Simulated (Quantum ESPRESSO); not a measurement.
# The band structure of ScAl₃

ScAl₃ (space group Pm3̄m, No. 221), with a = 4.088 Å. These bands were calculated in Quantum ESPRESSO with the PBE functional (a plane-wave cutoff of 544 eV and 10 × 10 × 10 k-points). Zero is the Fermi level.

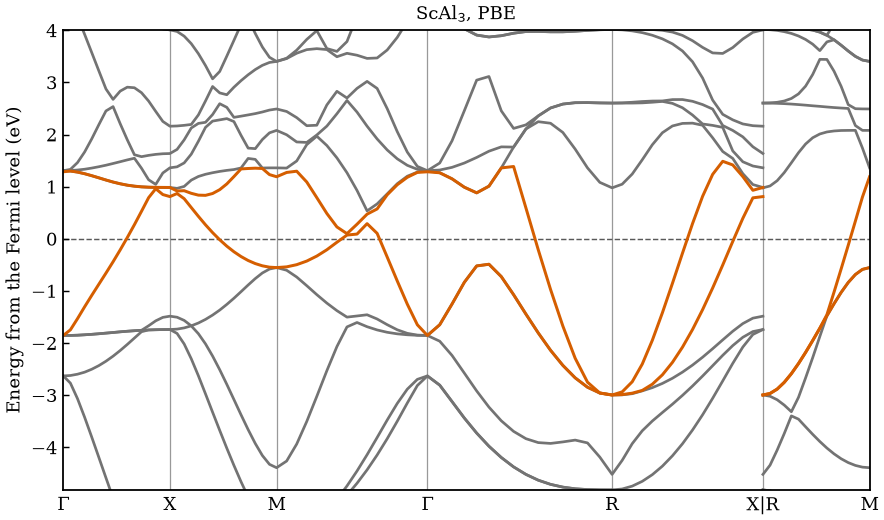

Two bands cross the Fermi level on these lines, so there is no gap. The lowest of them runs from −3.00 eV at R to 0.96 eV between X and Γ (about 13 % of the way from X). Another, higher up, runs from −3.00 eV at R to 1.49 eV between X and R (about 27 % of the way from X).

Measured cost of this study's runs, whether or not they are used above (Quantum ESPRESSO's pw.x, PBE, ScAl3, 4 atoms, cutoff 544.2 eV), all on 4 MPI ranks of Arm Neoverse V1, shared host:

| run | k-mesh | wall time |
| --- | --- | --- |
| SCF | 10×10×10 | 6.9 s |
| bands at fixed density | – | 9.5 s |

Each time is that of one step. Some steps read the files of earlier runs, which need not all be listed here.

[This study's Quantum ESPRESSO runs used version 7.5.]
